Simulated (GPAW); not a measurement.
# Optical spectrum of TiSi2 (Zhiqinite), level by level

Settings are changed, step by step, from a base run on TiSi2 (Zhiqinite). The cell comes from an older database entry, whose edges can differ from later determinations, mostly by under a per cent.

Main program and level: GPAW 26.7.0; DFT, PBE, plane-wave PAW (GPAW data sets), scalar-relativistic, RPA, optical limit.

The database entry behind the starting cell is an old determination (1939), so it need not match the best structure at ambient conditions.

## Step 1: Starting point

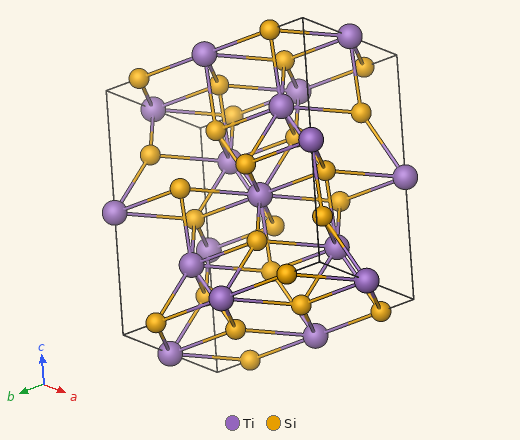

Start, viewed from a free direction; titanium purple, silicon orange. This picture shows the conventional cell, with its axes. Some periodic images of atoms are drawn too.

Coordinates:

```cif
data_structure
_symmetry_space_group_name_H-M 'Fddd:1'
_symmetry_Int_Tables_number 70
_cell_length_a 4.7730
_cell_length_b 8.2360
_cell_length_c 8.5230
_cell_angle_alpha 90.000
_cell_angle_beta 90.000
_cell_angle_gamma 90.000
_cell_volume 335.04
loop_
_atom_site_label
_atom_site_type_symbol
_atom_site_symmetry_multiplicity
_atom_site_Wyckoff_symbol
_atom_site_fract_x
_atom_site_fract_y
_atom_site_fract_z
_atom_site_occupancy
Ti1 Ti 8 b 0.50000 0.00000 0.00000 1
Si1 Si 16 f 0.50000 0.33300 0.00000 1
```

## Step 2: Ground state

First the ground state: is it a metal or has it a gap?

This step: DFT, PBE, plane-wave PAW (GPAW data sets), scalar-relativistic, ground state (GPAW 26.7.0).

The input, gs.py:

```python
from ase import Atoms
from ase.dft.bandgap import bandgap
from gpaw import GPAW, PW, FermiDirac

atoms = Atoms(['Ti', 'Ti', 'Si', 'Si', 'Si', 'Si'],
              cell=[[0.00000000, 4.11800000, 4.26150000],
                    [2.38650000, 0.00000000, 4.26150000],
                    [2.38650000, 4.11800000, 0.00000000]],
              scaled_positions=[[0.50000000, 0.50000000, 0.50000000],
                                [0.75000000, 0.75000000, 0.75000000],
                                [0.83300000, 0.16700000, 0.83300000],
                                [0.16700000, 0.83300000, 0.16700000],
                                [0.41700000, 0.08300000, 0.41700000],
                                [0.08300000, 0.41700000, 0.08300000]],
              pbc=[True, True, True])
atoms.calc = GPAW(mode=PW(450), xc='PBE', kpts={'size': (6, 6, 6), 'gamma': True},
                  occupations=FermiDirac(0.05), maxiter=150, txt='gs.txt')
print('energy (eV)', atoms.get_potential_energy())
print('Fermi level (eV)', atoms.calc.get_fermi_level())
print('valence electrons', atoms.calc.get_number_of_electrons())
print('gap (eV)', bandgap(atoms.calc, output=None)[0])
print('direct gap (eV)', bandgap(atoms.calc, direct=True, output=None)[0])
atoms.calc.write('gs.gpw')
```

The run is started by

```
$ OMP_NUM_THREADS=1 python gs.py
```

Numbers of over 12 decimals in the logs are rounded to 6 here.

What it wrote:

```text
__  _  _
 | _ |_)|_||  |
 |__||  | ||/\| - 26.7.0

Versions:
  Python: 3.12.14
  ASE:    3.29.0
  Numpy:  2.5.5
  Scipy:  1.18.1
  Libxc:  7.0.0

Input parameters:
  mode=PW(ecut=450.000000),
  kpts=MonkhorstPack(size=(6, 6, 6), gamma=True),
  maxiter=150,
  occupations=Occupations(name='fermi-dirac', width=0.05, fixmagmom=False),
  xc=XC(name='PBE')

Diagonalizing LCAO Hamiltonian
Converting LCAO to pw mode

[...]
| band index |      eig [eV] | occ [0-2] |
|          0 |       -46.448 |     2.000 |
|        ... |               |           |
|         13 |         5.934 |     2.000 |
|         14 |         5.997 |     2.000 |
[...]
|         26 |        13.478 |     0.000 |
|         27 |        13.522 |     0.000 |

No gap
No difference between direct/indirect transitions

--- standard output ---
energy (eV) -38.184099
Fermi level (eV) 9.860552
valence electrons 40.0
gap (eV) 0.0
direct gap (eV) 0.0
[key lines of the parts left out:]
Converged in 12 steps
Free energy:     -38.191346
dipole moment: (-5.085643, -8.775478, -9.081277)  # |e|*Ang
```

Elapsed: 88 s, on 1 thread of Arm Neoverse V2, shared host; peak memory 0.23 GiB.

This step gave:

* energy: -38.18 eV
* Fermi energy: 9.861 eV
* electrons: 40

There are states at the Fermi level within the smearing, so the occupations stay smeared and the carriers get a Drude term.

## Step 3: Bands for the response

The response needs many more empty bands than the density does.

This step: DFT, PBE, plane-wave PAW (GPAW data sets), scalar-relativistic, bands at fixed density (GPAW 26.7.0).

The input, nscf.py:

```python
from ase.dft.bandgap import bandgap
from gpaw import GPAW, FermiDirac

calc = GPAW('gs.gpw').fixed_density(kpts={'size': (10, 10, 10), 'gamma': True}, nbands=60, convergence={'bands': 54},
                                    occupations=FermiDirac(0.05), txt='nscf.txt')
print('gap (eV)', bandgap(calc, output=None)[0])
print('direct gap (eV)', bandgap(calc, direct=True, output=None)[0])
calc.write('full.gpw', mode='all')
```

The run is started by

```
$ OMP_NUM_THREADS=1 python nscf.py
```

What it wrote:

```text
Diagonalizing LCAO Hamiltonian
Converting LCAO to pw mode
convergence criteria:
- Maximum integral of absolute [eigenst]ate change: 4e-08 eV^2 / valence electron
maximum number of iterations: 150

SCF iterations
|iter     |      energy | eigst |  dens |
|iter:   1||             | +2.64 |       |
|iter:   2||             | +1.69 |       |
|iter:   3||             | +0.53 |       |
[...]
|iter:  10||             | -6.24 |       |
|iter:  11||             | -7.07 |       |
|iter:  12||             | -7.64c|       |
SCF steps: 12
  __  _  _
 | _ |_)|_||  |
 |__||  | ||/\| - 26.7.0

Versions:
  Python: 3.12.14
  ASE:    3.29.0
  Numpy:  2.5.5
  Scipy:  1.18.1
  Libxc:  7.0.0

Input parameters:
  mode=PW(ecut=450.000000),
  convergence={'bands': 54},
  gpts=array([30, 30, 30]),
  kpts=MonkhorstPack(size=(10, 10, 10), gamma=True),
  maxiter=150,
  nbands=60,
  occupations=Occupations(name='fermi-dirac', width=0.05, fixmagmom=False),
  parallel={},
  xc=XC(name='PBE')

--- standard output ---
gap (eV) 0.0
direct gap (eV) 0.0
```

Wall time 11 min (1 thread); peak memory 0.58 GiB.

## Step 4: Dielectric function, RPA

Local fields let the induced charge screen the field inside the cell, which as a rule lowers ε, most along directions where the density is uneven.

This step: DFT, PBE, plane-wave PAW (GPAW data sets), scalar-relativistic, RPA, optical limit (GPAW 26.7.0).

The input, df.py:

```python
from gpaw.response.df import DielectricFunction

df = DielectricFunction('full.gpw', frequencies={'type': 'nonlinear', 'domega0': 0.03, 'omega2': 8},
                        ecut=80,
                        eta=0.1,
                        nbands=54,
                        rate=0.05,
                        txt='df.txt')
for direction in ['x', 'y', 'z']:
    df.get_dielectric_function(xc='RPA', direction=direction, filename=f'df_{direction}.csv')
```

The run is started by

```
$ OMP_NUM_THREADS=1 python df.py
```

What it wrote:

```text
Using integrator: PointIntegrator
NonLinearFrequencyDescriptor(from 0.000 to 77.231 eV, 516 points)
Nonperiodic BCs:  [False False False]
Using integrator: PointIntegrator
NonLinearFrequencyDescriptor(from 0.000 to 77.231 eV, 516 points)
Nonperiodic BCs:  [False False False]
Using integrator: PointIntegrator

Calculating chi0 body with:
    Ground state adapter containing:
    Number of spins: 1
    Number of kpoints: 1000
    Number of irreducible kpoints: 171
    Number of completely occupied states: 17
    Number of partially occupied states: 22

[...]
Integral kind: spectral function wings

Calculating drude chi0 with:
    Number of frequency points:516
    Plasma frequency decay rate: 0.05 eV

    Ground state adapter containing:
    Number of spins: 1
    Number of kpoints: 1000
    Number of irreducible kpoints: 171
    Number of completely occupied states: 17
    Number of partially occupied states: 22

Symmetries of q_c:
    Direct symmetries (Uq -> q): 4
    Indirect symmetries (TUq -> q): 4
In total 8 allowed symmetries.

171 groups of equivalent kpoints. 82.900000% reduction.

Integral kind: intraband
Plasma frequency:
[[4.63+0.j 0.  -0.j 0.  -0.j]
 [0.  -0.j 5.01+0.j 0.  +0.j]
 [0.  -0.j 0.  +0.j 3.58-0.j]]
```

Run time: 2.9 min. Hardware: 1 thread; peak memory 0.73 GiB.

Read-outs, printed or worked out from the files:

| Property | Result |
| --- | --- |
| centre of weight of the strongest loss peak in the window | 19.28 eV |

The Im ε has structure finer than the step of the table below, so its rows give means over 1 eV, whole bins alone (the curve runs from 0.305 to 24.8 eV). Peaks (eV: height): E ∥ x 1.2: 22.8, 2.9: 20.6, 5.0: 21.2; E ∥ y 2.2: 22.2, 4.8: 20.7; E ∥ z 4.0: 24.4.

Sum at mesh points, not converged in k. Im ε against photon energy; means over each step:

```csv
photon energy (eV),E ∥ x,E ∥ y,E ∥ z
1,19.6,29.1,25.1
2,18.0,19.2,18.2
3,18.6,15.7,18.9
4,18.4,15.5,21.5
5,20.1,19.4,18.3
6,14.1,14.3,12.5
7,6.59,6.58,6.85
8,3.56,3.53,3.33
9,2.16,2.08,1.99
10,1.27,1.33,1.32
11,0.833,0.983,0.965
12,0.579,0.690,0.698
13,0.409,0.483,0.498
14,0.305,0.392,0.378
15,0.255,0.283,0.276
16,0.189,0.208,0.193
17,0.150,0.163,0.164
18,0.119,0.136,0.133
19,0.102,0.114,0.107
20,0.0864,0.109,0.0897
21,0.0770,0.0930,0.0774
22,0.0677,0.0754,0.0585
23,0.0482,0.0622,0.0418
24,0.0421,0.0372,0.0292
```

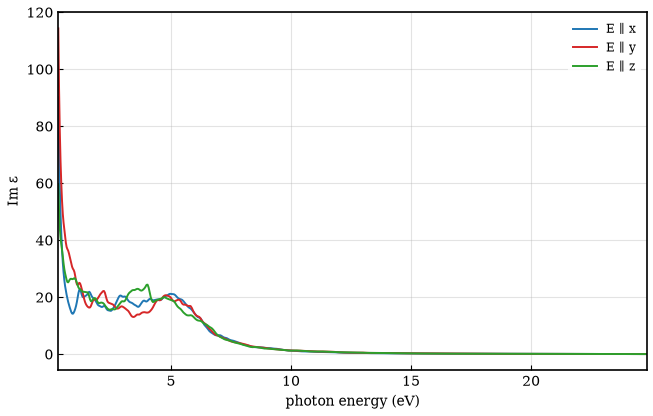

Im ε, plotted against photon energy.

## Step 5: Local-field cutoff, 20 eV

The size of the dielectric matrix is changed.

The input, df.py:

```python
from gpaw.response.df import DielectricFunction

df = DielectricFunction('full.gpw', frequencies={'type': 'nonlinear', 'domega0': 0.03, 'omega2': 8},
                        ecut=20,
                        eta=0.1,
                        nbands=54,
                        rate=0.05,
                        txt='df.txt')
for direction in ['z']:
    df.get_dielectric_function(xc='RPA', direction=direction, filename=f'df_{direction}.csv')
```

The run is started by

```
$ OMP_NUM_THREADS=1 python df.py
```

What it wrote:

```text
Using integrator: PointIntegrator
NonLinearFrequencyDescriptor(from 0.000 to 77.231 eV, 516 points)
Nonperiodic BCs:  [False False False]
Using integrator: PointIntegrator
NonLinearFrequencyDescriptor(from 0.000 to 77.231 eV, 516 points)
Nonperiodic BCs:  [False False False]
Using integrator: PointIntegrator

Calculating chi0 body with:
    Ground state adapter containing:
    Number of spins: 1
    Number of kpoints: 1000
    Number of irreducible kpoints: 171
    Number of completely occupied states: 17
    Number of partially occupied states: 22

[...]
Integral kind: spectral function wings

Calculating drude chi0 with:
    Number of frequency points:516
    Plasma frequency decay rate: 0.05 eV

    Ground state adapter containing:
    Number of spins: 1
    Number of kpoints: 1000
    Number of irreducible kpoints: 171
    Number of completely occupied states: 17
    Number of partially occupied states: 22

Symmetries of q_c:
    Direct symmetries (Uq -> q): 4
    Indirect symmetries (TUq -> q): 4
In total 8 allowed symmetries.

171 groups of equivalent kpoints. 82.900000% reduction.

Integral kind: intraband
Plasma frequency:
[[4.63+0.j 0.  -0.j 0.  -0.j]
 [0.  -0.j 5.01+0.j 0.  +0.j]
 [0.  -0.j 0.  +0.j 3.58-0.j]]
```

Elapsed: 2.7 min, on 1 thread; peak memory 0.31 GiB.

Read-outs, printed or worked out from the files:

| Quantity | Value |
| --- | --- |
| centre of weight of the main loss peak, E along z | 19.14 eV |

The local-field cutoff is low, so local fields may not be converged.

The runs together. Im ε against photon energy; read off at these points:

```
photon energy (eV)  base run  local-field cutoff, 20 eV
                 1      26.5                       26.8
                 2      17.9                       18.3
                 3      18.5                       19.4
                 4      24.3                       25.7
                 5      19.0                       19.7
                 6      12.5                       12.2
                 7      6.30                       5.95
                 8      3.30                       3.14
                 9      1.94                       1.88
                10      1.24                       1.19
                11     0.937                      0.905
                12     0.674                      0.638
                13     0.501                      0.473
                14     0.375                      0.356
                15     0.280                      0.275
                16     0.194                      0.192
                17     0.162                      0.161
                18     0.138                      0.136
                19     0.110                      0.110
                20    0.0882                     0.0891
                21    0.0776                     0.0794
                22    0.0591                     0.0669
                23    0.0415                     0.0474
                24    0.0274                     0.0295
```

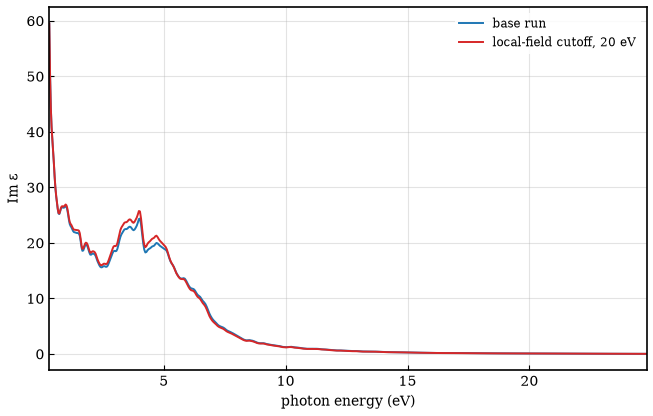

Im ε, plotted against photon energy.

## Step 6: ALDA kernel

ALDA on top of RPA lets exchange and correlation respond too.

This step: DFT, PBE, plane-wave PAW (GPAW data sets), scalar-relativistic, linear-response TDDFT with the ALDA kernel, optical limit (GPAW 26.7.0).

The input, df.py:

```python
from gpaw.response.df import DielectricFunction

df = DielectricFunction('full.gpw', frequencies={'type': 'nonlinear', 'domega0': 0.03, 'omega2': 8},
                        ecut=80,
                        eta=0.1,
                        nbands=54,
                        rate=0.05,
                        txt='df.txt')
for direction in ['x']:
    df.get_dielectric_function(xc='ALDA', direction=direction, filename=f'df_{direction}.csv')
```

The run is started by

```
$ OMP_NUM_THREADS=1 python df.py
```

What it wrote:

```text
Using integrator: PointIntegrator
NonLinearFrequencyDescriptor(from 0.000 to 77.231 eV, 516 points)
Nonperiodic BCs:  [False False False]
Using integrator: PointIntegrator
NonLinearFrequencyDescriptor(from 0.000 to 77.231 eV, 516 points)
Nonperiodic BCs:  [False False False]
Using integrator: PointIntegrator

Calculating chi0 body with:
    Ground state adapter containing:
    Number of spins: 1
    Number of kpoints: 1000
    Number of irreducible kpoints: 171
    Number of completely occupied states: 17
    Number of partially occupied states: 22

[...]
Integral kind: spectral function wings

Calculating drude chi0 with:
    Number of frequency points:516
    Plasma frequency decay rate: 0.05 eV

    Ground state adapter containing:
    Number of spins: 1
    Number of kpoints: 1000
    Number of irreducible kpoints: 171
    Number of completely occupied states: 17
    Number of partially occupied states: 22

Symmetries of q_c:
    Direct symmetries (Uq -> q): 4
    Indirect symmetries (TUq -> q): 4
In total 8 allowed symmetries.

171 groups of equivalent kpoints. 82.900000% reduction.

Integral kind: intraband
Plasma frequency:
[[4.63+0.j 0.  -0.j 0.  -0.j]
 [0.  -0.j 5.01+0.j 0.  +0.j]
 [0.  -0.j 0.  +0.j 3.58-0.j]]
```

Run time: 2.6 min. Hardware: 1 thread; peak memory 1.4 GiB.

This step gave:

| Property | Result |
| --- | --- |
| centre of weight of the strongest loss peak in the window | 19.24 eV |

The Im ε has structure finer than the step of the table below, so its rows give means over 1 eV, whole bins alone (the curve runs from 0.305 to 24.8 eV). Peaks (eV: height): base run 1.2: 22.8, 2.9: 20.6, 5.0: 21.2; ALDA kernel 1.2: 23.0, 2.9: 21.1, 4.9: 22.0.

The runs together. The Im ε by photon energy; means over each step:

```csv
photon energy (eV),base run,ALDA kernel
1,19.6,19.7
2,18.0,18.2
3,18.6,19.0
4,18.4,19.2
5,20.1,20.8
6,14.1,14.0
7,6.59,6.43
8,3.56,3.44
9,2.16,2.09
10,1.27,1.22
11,0.833,0.800
12,0.579,0.549
13,0.409,0.389
14,0.305,0.291
15,0.255,0.242
16,0.189,0.179
17,0.150,0.143
18,0.119,0.113
19,0.102,0.0961
20,0.0864,0.0815
21,0.0770,0.0717
22,0.0677,0.0601
23,0.0482,0.0416
24,0.0421,0.0353
```

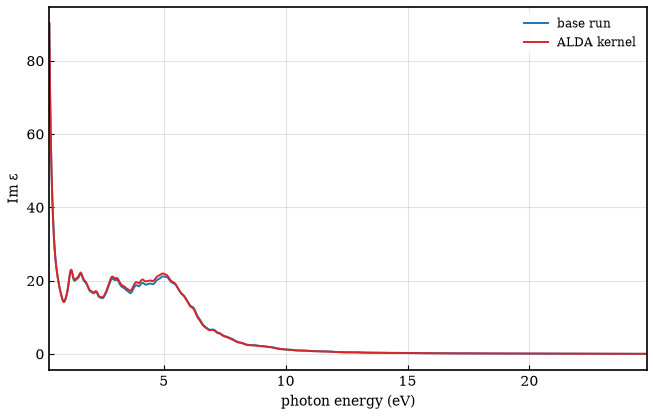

Im ε against photon energy.

The centre of weight of the strongest loss peak goes from 19.3 to 19.2 eV, at about the same cost with the bands' step included (this step alone took 2.6 min, against 2.9 min). The two runs hold different numbers of directions, so their times don't compare closely.

## Step 7: Results

```json
{"centre of weight of the strongest loss peak in the window, first axis": "19.3 eV"}
```

What this shows: The centre of weight of the loss peak changes by under 1 % in “ALDA kernel”. The carriers' damping of 0.05 eV is typed, not computed; it shapes the response at the lowest energies. The curves end at 25 eV, about where the summed bands run out. In this version of GPAW the matrix elements of the optical limit are incomplete, which can lower ε − 1 by up to a tenth where first-row anions or d states rule, and shift it by more in d metals. GPAW's carrier term has the form −ωp²/(ω + i·rate)², which damps like twice the rate and fails at low energy, so the curves leave the lowest energies out. In the base run the sum runs over mesh points 0.17 Å⁻¹ apart with no interpolation, so peaks are partly noise of the mesh, and the Drude plasma energy, a sum over the Fermi surface, isn't converged.

[Machine, clock and banner lines and Python warnings are left out of the logs.]

[Logs are printed without paths, hosts, clocks, repeated set-up lines and the standing remarks that a program may print on its own settings, such as how far it seeks lower states.]

[Hosts, paths, dates, database ids (printed as entryN), source tags and the programs' standing remarks are cut or masked in the printed files.]
